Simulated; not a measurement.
# GdTl: single-point calculation (part 1 of 2)

System: GdTl (4 atoms in the cell).
Method: DFT, PBE, PAW with the program's default frozen-core files, scalar-relativistic, spin-polarised.

The structure derives from a Materials Project entry. It belongs to a series of runs on one base structure; here: parallel moments, PAW files. Figures and captions count atoms from 1; the log counts them from 0 in places.

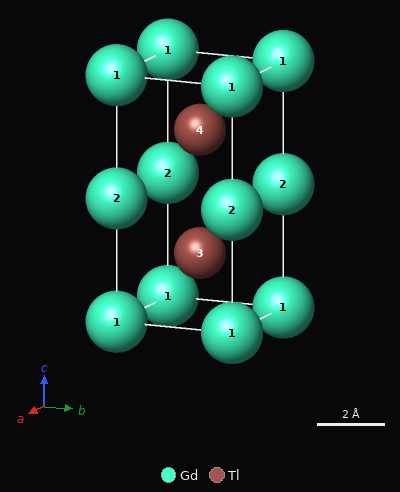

*The input geometry (spheres-only view of the cell of the calculation, seen slightly off an axis; atoms are numbered from 1 in the order of the input).*

The input:
```yaml
crystal:
  lattice:
    - [3.81356485, 0.0, 0.0]
    - [0.0, 3.81356485, 0.0]
    - [0.0, 0.0, 7.6271297]
  atoms:
    - { symbol: Gd, position: [0.0, 0.0, 0.0], spin: 7.0 }
    - { symbol: Gd, position: [0.0, 0.0, 0.5], spin: 7.0 }
    - { symbol: Tl, position: [0.5, 0.5, 0.25] }
    - { symbol: Tl, position: [0.5, 0.5, 0.75] }
magnetization:
  spin_polarized: true
kpoints:
  mp_grid: { grid: [7, 7, 4] }
scf:
  occupations: { method: fermi_dirac, width: 0.08 }
hamiltonian:
  xc: pbe
  pseudopotentials: { kind: paw }
output:
  forces: true
  stress: true
  eigenvalues: true
  populations: true
  write_density: true
  write_potential: true
  elf: true
  volumetric_format: npy
```

Machine: 2 threads of Arm Neoverse V2, 24 GiB of memory available, shared host.

Command:
```bash
dft run input.yaml --threads 2 --pin off --max-ram 6144MiB --backend cpu --events-out ev --progress --plain --runs-dir out
```

What the program printed:
```
Gd: projections on atomic orbitals take those of the free atom [Kr 4d10] 4f7 5s2 5p6 5d1 6s2, of charge +0.00 (hamiltonian.pseudopotentials.projection_atoms); the dataset's partial waves leave at most 2.5e-4 of an orbital's norm unspanned inside its sphere
Engine: dft, aarch64-unknown-linux-gnu
Pseudopotentials: kind: paw
Pseudopotential: Gd, paw, valence charge 18, recommended cutoff 420 eV (normal), Gd.paw
Pseudopotential: Tl, paw, valence charge 13, recommended cutoff 420 eV (normal), Tl.paw
Functional definition: PBE
  parameter kappa = 0.804
  parameter beta = 0.06672455060314922
  exchange = pbe_x(kappa = kappa, mu = beta*pi^2/3)
  correlation = pbe_c(beta = beta)
Crystal: 4 atoms, lattice volume = 110.923 Å³
Basis set: ecut = 420 eV, 2153 PW (Γ), exchange–correlation on 54×54×108 points (8 copies of the dense FFT grid, shifted against one another)
Bands: 46, of which v1, the nominal top of the filled ones, is band 31 counted from 1 (30 counted from 0)
Symmetry: 32 space group operations
Space group: Pm-3m (ITA 221), of the structure as read, at distance tolerance 4.8e-5 Å
Magnetic group: BNS 221.92 (UNI 1594), of the structure as read, at distance tolerance 4.8e-5 Å
k-points: 30 of 196
Non-local potential: Gd, projectors of the file, l = 0: 3, l = 1: 2, l = 2: 2, l = 3: 3
Non-local potential: Tl, projectors of the file, l = 0: 2, l = 1: 2, l = 2: 2, l = 3: 1
PAW form: soft (Blöchl's): semilocal exchange-correlation on the pseudo side does not see the compensation charge
PAW one-centre angular grid: Gd, 590 points (default); XC on 64 Gauss nodes
PAW one-centre angular grid: Tl, 590 points (default); XC on 64 Gauss nodes
Initial density: superposition of atomic densities (chi_scale 0.1, normalization cell)
Starting moments: Σ|m| = 14 μB on 2 of 4 sites
Initial wavefunctions: pseudopotential atomic-orbital guess
Functional: x = pbe(κ = 0.804, μ = 0.2195149727645171), c = pbe(β = 0.06672455060314922)
iter 1 solved again at ethr=1.34e-3 eV; its pass at ethr=3.10e-3 eV (dr2=8.30e-1 eV) is discarded
SCF iter   1: F=—  HF=-41554.292561 eV  |F-HF|=—  |Δ(HF+E_count)|=         —  Δρ=2.19e-2 (↑1.27e-2 ↓2.19e-2)  dr2=8.33e-1  dr2_m=1.55e-1  M=14.174 μB ∫|m|=14.232 μB  β_m=0.30  ethr=1.34e-3  ⟨swp⟩=1.0  Hψ=13051  notcnv=0
Mixer restart at iter 1: flushing history
preconditioner: auto → Kerker (q_TF=auto, 2.476 Å⁻¹)  [metal: Δε(μ)=0.014 eV  Ē_g=11.389 eV  σ=0.080 eV  W_gap=0.04  n_scr=38 (ndim 8)  ℏωp=26.9 eV  f_vac=0.000  D(μ)=5.66/eV (n_scr^D=54)]
spin=Collinear: Kerker preconditioning applied to the charge; magnetization (m = ρ↑ − ρ↓) channel mixes plain (no charge-response kernel on spin).
SCF iter   2: F=—  HF=-41554.225884 eV  |F-HF|=—  |Δ(HF+E_count)|=   6.67e-2  Δρ=1.80e-2 (↑9.12e-3 ↓1.80e-2)  dr2=4.90e-1  dr2_m=1.04e-1  M=14.213 μB ∫|m|=14.280 μB  β_m=0.65  ethr=1.34e-3  ⟨swp⟩=1.0  Hψ=2760  notcnv=0
SCF iter   3: F=—  HF=-41554.309575 eV  |F-HF|=—  |Δ(HF+E_count)|=   8.37e-2  Δρ=4.49e-3 (↑2.85e-3 ↓4.49e-3)  dr2=3.30e-2  dr2_m=8.82e-3  M=14.370 μB ∫|m|=14.488 μB  β_m=0.82  ethr=7.90e-4  ⟨swp⟩=2.9  Hψ=5754  notcnv=0  defer=2
SCF iter   4: F=—  HF=-41554.322442 eV  |F-HF|=—  |Δ(HF+E_count)|=   1.29e-2  Δρ=2.15e-3 (↑2.15e-3 ↓2.15e-3)  dr2=2.23e-2  dr2_m=2.03e-4  M=14.448 μB ∫|m|=14.591 μB  β_m=0.64  ethr=5.32e-5  ⟨swp⟩=2.5  Hψ=5208  notcnv=0  defer=9
SCF iter   5: F=—  HF=-41554.311916 eV  |F-HF|=—  |Δ(HF+E_count)|=   1.05e-2  Δρ=6.98e-4 (↑5.31e-4 ↓6.98e-4)  dr2=1.15e-3  dr2_m=7.96e-5  M=14.452 μB ∫|m|=14.596 μB  β_m=0.82  ethr=3.60e-5  ⟨swp⟩=2.0  Hψ=5452  notcnv=0  defer=9
SCF iter   6: F=—  HF=-41554.312634 eV  |F-HF|=—  |Δ(HF+E_count)|=   7.18e-4  Δρ=1.93e-4 (↑1.76e-4 ↓1.93e-4)  dr2=9.20e-5  dr2_m=3.05e-6  M=14.461 μB ∫|m|=14.607 μB  β_m=0.91  ethr=1.86e-6  ⟨swp⟩=2.0  Hψ=4930  notcnv=0  defer=8
SCF iter   7: F=—  HF=-41554.312626 eV  |F-HF|=—  |Δ(HF+E_count)|=   7.89e-6  Δρ=5.80e-5 (↑5.80e-5 ↓5.52e-5)  dr2=1.28e-5  dr2_m=3.44e-7  M=14.460 μB ∫|m|=14.606 μB  β_m=0.96  ethr=1.48e-7  ⟨swp⟩=2.1  Hψ=4588  notcnv=0  defer=8
SCF iter   8: F=—  HF=-41554.312629 eV  |F-HF|=—  |Δ(HF+E_count)|=   3.14e-6  Δρ=1.66e-5 (↑1.29e-5 ↓1.66e-5)  dr2=9.64e-7  dr2_m=1.19e-8  M=14.460 μB ∫|m|=14.606 μB  β_m=0.98  ethr=2.06e-8  ⟨swp⟩=2.0  Hψ=4625  notcnv=0  defer=8
SCF iter   9: F=—  HF=-41554.312630 eV  |F-HF|=—  |Δ(HF+E_count)|=   2.49e-7  Δρ=4.07e-6 (↑2.64e-6 ↓4.07e-6)  dr2=6.30e-8  dr2_m=1.79e-9  M=14.461 μB ∫|m|=14.607 μB  β_m=0.99  ethr=1.56e-9  ⟨swp⟩=2.0  Hψ=4674  notcnv=0  defer=8
SCF iter  10: F=-41554.312630 eV  HF=-41554.312630 eV  |F-HF|=2.26e-9  |Δ(HF+E_count)|=   2.51e-8  Δρ=1.24e-6 (↑7.04e-7 ↓1.24e-6)  dr2=1.53e-9  dr2_m=6.30e-10  M=14.460 μB ∫|m|=14.606 μB  ethr=1.02e-10  ⟨swp⟩=7.6  Hψ=18206  notcnv=0
SCF 1 converged in 10 iterations: F = -41554.312630 eV  dr2 = 1.53e-9
  greatest PAW one-centre occupation: 0.999 electrons in one spin orbital (limit 2), on the Gd atom at site 1 (counted from 0), in its partial waves of l = 0
```

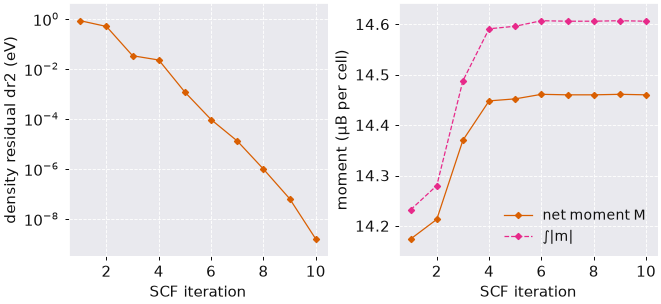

*Convergence of the self-consistent field: density residual dr2 and magnetic moment against the SCF iteration.*

The residual falls at every step. The net moment goes from 14.2 to 14.5 μB per cell.

```
the search or the solves at the SCF's close seem to have found levels that the self-consistency loop had missed (the run counts 1). By its estimate they hold under 1e-12 electrons; where the run keeps them, the occupations were computed again with them
SCF converged after 10 iterations
Magnetization: 14.4605 μB (38.2302 up, 23.7698 down)
Absolute magnetization: 14.6063 μB (∫|ρ↑−ρ↓|, with the PAW one-centre terms)
Spin contamination: 0.1186 ħ² per cell (⟨S²⟩ above its minimum at these occupations)
Per-site moments (μB) at R_I (Å): [(7.060171038697178, 1.3623406661202495), (7.060171038697179, 1.3623406661202493), (-0.02532628939181036, 1.3623406661202495), (-0.025326289391809958, 1.3623406661202493)]
Free energy (F): -41554.312630 eV
Harris-Foulkes:  -41554.312630 eV  (|F-HF|=2.26e-9)
Internal energy: -41554.215912 eV  (E = F + TS)
E sigma→0 (E₀):  -41554.264271 eV
Entropy (-TS):   -0.096718 eV (-24.179 meV/atom)
Fermi energy:    13.181466 eV
--- Per-component energies (eV) ---
  E_band       = 46.612342
  E_kinetic    = 1473.139479
  E_local      = -5681.286891  (includes V_loc(G=0)·N_el)
  E_nonlocal   = 1220.095436
  E_hartree    = 2293.798364
  E_xc         = -926.225086
  E_vxc        = -788.710228  (∫ρ·V_xc dr)
  E_paw        = -33234.934138  (= ΣΔE_a)
  E_vpaw       = -764.219598  (= ΣTr[D̂ρ^β])
  E_aug_tail   = 0.000067  (compensation charges beyond the density's cutoff)
  E_ewald      = -6698.803142
  E_smearing   = -0.096718  (= −TS)
  E_closure    = 0.000000  (closes the sum)
  Σ components = -41554.312630   (vs F -41554.312630, Δ=0.00e0)
--- Forces (eV/Å), atoms counted from 1 ---
  atom   1  Gd    -0.00000000    -0.00000000     0.00000000
  atom   2  Gd    -0.00000000    -0.00000000     0.00000000
  atom   3  Tl    -0.00000000     0.00000000     0.00000000
  atom   4  Tl    -0.00000000     0.00000000     0.00000000
  max |Σ_I F_I| component: 3.97e-29 eV/Å
--- Stress (GPa, compression-positive) ---
        1.668956      -0.000000       0.000000
       -0.000000       1.668956       0.000000
        0.000000       0.000000       1.612192
  P = ⅓ Tr σ = 1.6500 GPa (16.500 kbar)
--- Band table (eV; the first three rows and the last of 60) ---
  k-point 0 ↑: bands = ["-32.1909", "-32.1803", "-9.8248", "-9.5731", "-9.5710", "-9.5710", "-9.5544", "-9.5544", "1.4685", "1.4690", "1.5058", "1.6354", "1.6354", "1.6786", "1.6790", "1.6790", "1.6941", "1.7209", "4.2766", "6.4118", "8.5124", "8.5126", "8.5154", "8.5160", "8.5160", "8.5212", "8.5212", "8.5221", "8.5367", "8.5367", "8.5642", "8.5642", "8.5889", "8.5956", "8.9635", "12.6223", "12.6239", "12.7718", "13.5884", "13.5884", "16.3556", "16.3564", "16.3564", "16.5069", "16.6034", "16.6034"]
  k-point 1 ↑: bands = ["-32.1894", "-32.1819", "-9.7890", "-9.6110", "-9.5686", "-9.5686", "-9.5568", "-9.5568", "1.4739", "1.5003", "1.5064", "1.6417", "1.6417", "1.6725", "1.6725", "1.6809", "1.6846", "1.6919", "4.4755", "5.8632", "8.4772", "8.5032", "8.5164", "8.5211", "8.5213", "8.5213", "8.5247", "8.5247", "8.5344", "8.5344", "8.5566", "8.5566", "8.5899", "8.5946", "9.8253", "12.4490", "12.6428", "12.7483", "13.7941", "13.7941", "15.3088", "15.3088", "15.4134", "16.5213", "16.5793", "16.5906"]
  k-point 2 ↑: bands = ["-32.1856", "-32.1856", "-9.7010", "-9.7010", "-9.5627", "-9.5627", "-9.5627", "-9.5627", "1.4871", "1.4871", "1.5961", "1.5961", "1.6569", "1.6569", "1.6569", "1.6569", "1.6864", "1.6864", "5.0439", "5.0439", "8.4842", "8.4842", "8.5187", "8.5187", "8.5286", "8.5286", "8.5286", "8.5286", "8.5393", "8.5393", "8.5393", "8.5393", "8.5922", "8.5922", "11.3546", "11.3546", "12.6941", "12.6941", "14.3885", "14.3885", "14.3885", "14.3885", "15.4209", "15.4209", "16.5560", "16.5560"]
  k-point 29 ↓: bands = ["-29.0625", "-29.0625", "-7.4882", "-7.4882", "-7.4864", "-7.4864", "-7.3504", "-7.3504", "1.5247", "1.5247", "1.5847", "1.5847", "1.5903", "1.5903", "1.7263", "1.7263", "1.8548", "1.8548", "7.2896", "7.2896", "11.4104", "11.4104", "11.4965", "11.4965", "13.1328", "13.1328", "13.6207", "13.6207", "13.6294", "13.6294", "13.6441", "13.6441", "13.7216", "13.7216", "13.7427", "13.7427", "13.7532", "13.7532", "14.4382", "14.4382", "15.2715", "15.2715", "16.9016", "16.9016", "17.0126", "17.0126"]
--- Löwdin populations: 4 sites ---
  site symbol       q [e]    m [muB]
     0     Gd     17.5241     7.2889
     1     Gd     17.5241     7.2889
     2     Tl     13.4420    -0.0586
     3     Tl     13.4420    -0.0586
  spilling = 0.001095 (of n_electrons = 62.000000)
```

File populations.tsv:
```
# site	symbol	l	j	q_up	q_dn
# orbitals = lowdin
# n_electrons = 62.000000
# spilling = 0.001095
# projection_atom_Gd: [Kr 4d10] 4f7 5s2 5p6 5d1 6s2
0	Gd	0_5S	-	0.973383	0.977262
0	Gd	0_6S	-	0.208924	0.183000
0	Gd	1_5P	-	2.985157	2.975489
0	Gd	2_5D	-	1.244757	0.789684
0	Gd	3_4F	-	6.994247	0.192165
1	Gd	0_5S	-	0.973383	0.977262
1	Gd	0_6S	-	0.208924	0.183000
1	Gd	1_5P	-	2.985157	2.975489
1	Gd	2_5D	-	1.244757	0.789684
1	Gd	3_4F	-	6.994247	0.192165
2	Tl	0_6S	-	0.670529	0.693174
2	Tl	1_6P	-	1.053910	1.093969
2	Tl	2_5D	-	4.967238	4.963152
3	Tl	0_6S	-	0.670529	0.693174
3	Tl	1_6P	-	1.053910	1.093969
3	Tl	2_5D	-	4.967238	4.963152
```

The run behind this (4 atoms in its input) took 15 s on 2 threads of Arm Neoverse V2. The machine was shared, and the program was a development build.
